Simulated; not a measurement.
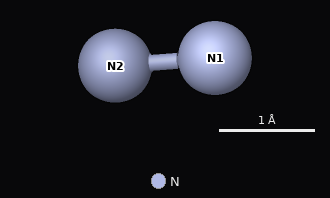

Figure 1. The input geometry (ball-and-stick view, seen at a tilt; atoms are numbered from 1 in the order of the input).

**N$_{2}$: single-point calculation**

System: N$_{2}$.
Method: RKS PBE0-D4/def2-TZVPPD.

The geometry comes from this level: PBE0-D4/def2-TZVP.

Log:
```
Functional definition: PBE0
  name "PBE0"
  cite "Adamo & Barone, J. Chem. Phys. 110, 6158 (1999) doi:10.1063/1.478522"
  cite "Perdew, Burke & Ernzerhof, Phys. Rev. Lett. 77, 3865 (1996) doi:10.1103/PhysRevLett.77.3865"
  parent pbe
  parameter a = 0.25
  parameter kappa = 0.804
  parameter beta = 0.06672455060314922
  exchange = (1 - a)*pbe_x(kappa = kappa, mu = beta*pi^2/3) + a*exact_x
  correlation = pbe_c(beta = beta)
358 factors; their error is unknown
mean field evaluation 1: about -2977.2228 eV, gradient 2.3e1 eV
mean field evaluation 2: about -2977.7494 eV, gradient 1.5e1 eV
mean field evaluation 4: about -2978.1848 eV, gradient 6.3e-2 eV
mean field evaluation 8: about -2978.1995 eV, gradient 1.0e-4 eV
mean field -2978.19948935 eV, -109.4468125377 hartree, gradient 2.4e-6 eV, S^2 0.000000; 0 other end points of the search recorded, 0 dependent functions left out
reference -2978.19950470 eV, -109.4468131018 hartree; 7, 7 occupied and 67, 67 virtual orbitals, 358 factors
Total energy: -2978.20749396 eV, -109.4471067015 hartree
```

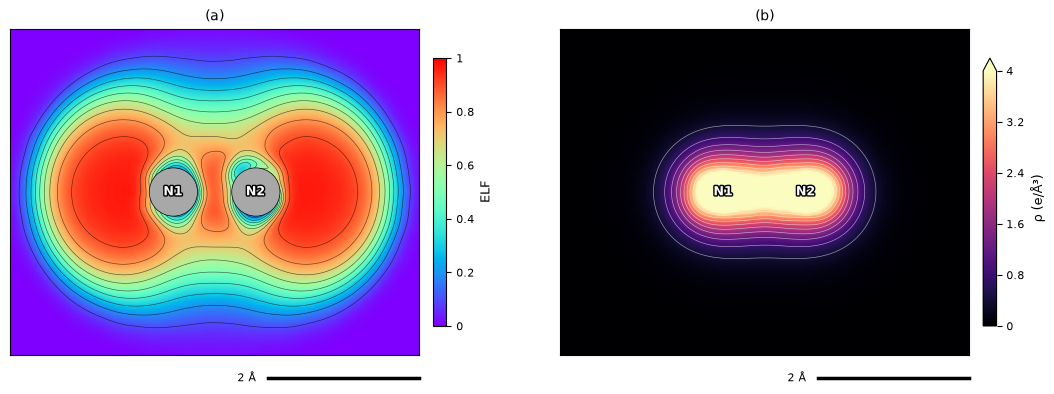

Figure 2. (a) electron localisation function; (b) total electron density on a plane that holds the molecular axis. Grey discs, where drawn, cover atomic cores. The section cuts through N sites. N–N (1.09 Å): ρ at the midpoint is about 4.9 e/Å³; the ELF peaks at about 0.85 between the atoms (a multiple bond by its length, whose ELF region spreads away from the axis).

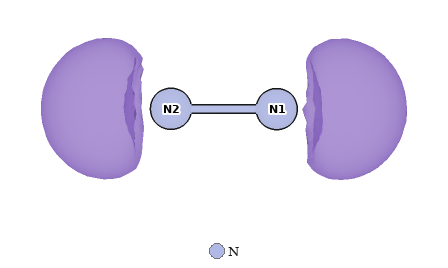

Figure 3. Isosurface of the electron localisation function at 0.9 (purple), seen from the side. Only the valence region is drawn (cores and ρ < 0.01 e/Å³ removed). Along the contacts the grid gives the following. N–N (1.09 Å): the ELF peaks at about 0.85 between the atoms (a double or triple bond).

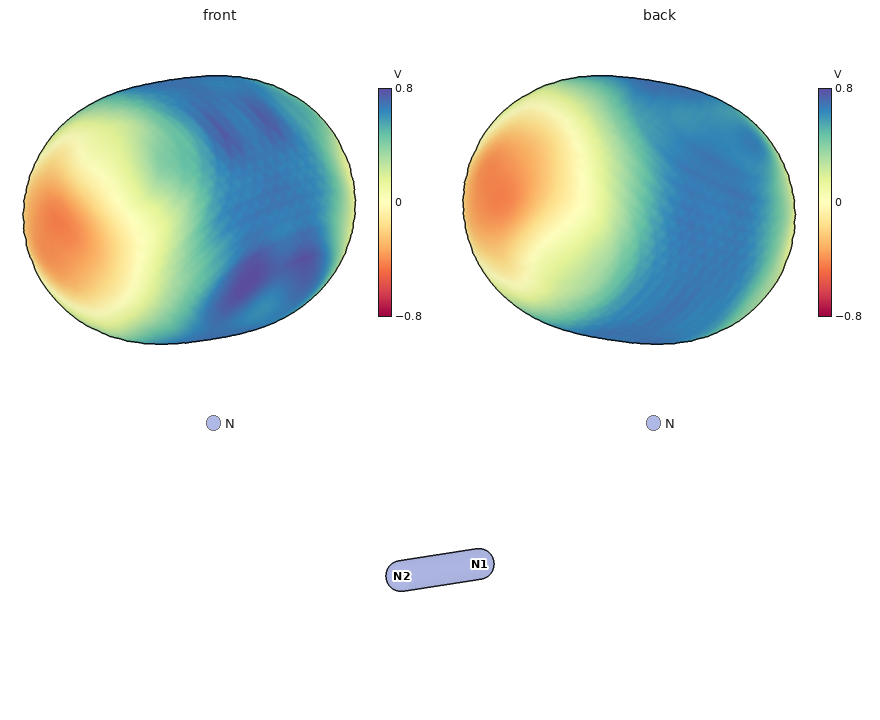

Figure 4. The electrostatic potential painted on the density surface at 0.004 e/bohr³, seen at a tilt and from behind; red is negative and blue positive. The bare structure is drawn below in the same view. A positive charge is drawn to the negative regions and a negative charge to the positive ones.

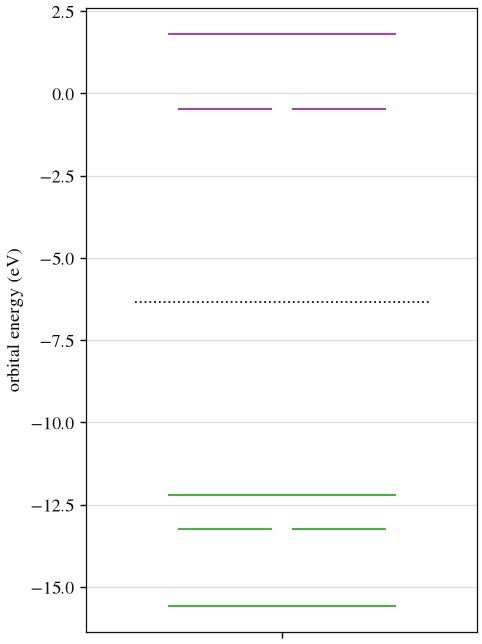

Figure 5. Orbital energies near the frontier; the dotted line parts filled from empty levels, and levels within 0.02 eV of each other stand side by side. Highest filled −12.21 eV, lowest empty −0.46 eV, 11.75 eV apart.

The run was set up as follows.

Input:
```yaml
crystal:
  periodic: [false, false, false]
  atoms:
    - {symbol: N, position_ang: [0.233417, -0.226870, -2.459209]}
    - {symbol: N, position_ang: [0.960306, -0.100502, -3.260603]}
basis:
  gaussian: {orbitals: "def2-TZVPPD.json"}
hamiltonian: {xc: pbe0, dispersion: d4}
output: {orbitals: {seedname: orbitals}}
```

Launched with:
```bash
dft run in.yaml --threads 4 --pin off --events-out ev --progress --plain --max-ram 9574MiB
```

Key numbers:

- outcome: converged
- total energy: −2978.2075 eV
- mean-field energy: −2978.1995 eV
- dispersion energy: −0.0080 eV
- SCF solution under orbital rotations: stable
- HOMO: −12.21 eV
- LUMO: −0.46 eV
- hardware: 4 threads of AMD EPYC, 63 GiB of memory available, shared host
- peak memory: 0.44 GiB

Timing: the PBE0-D4/def2-TZVPPD run behind this (2 atoms in its input) took 0.3 s on 4 threads of AMD EPYC 7R43. The machine was shared, so the time is rough. The program was a development build.
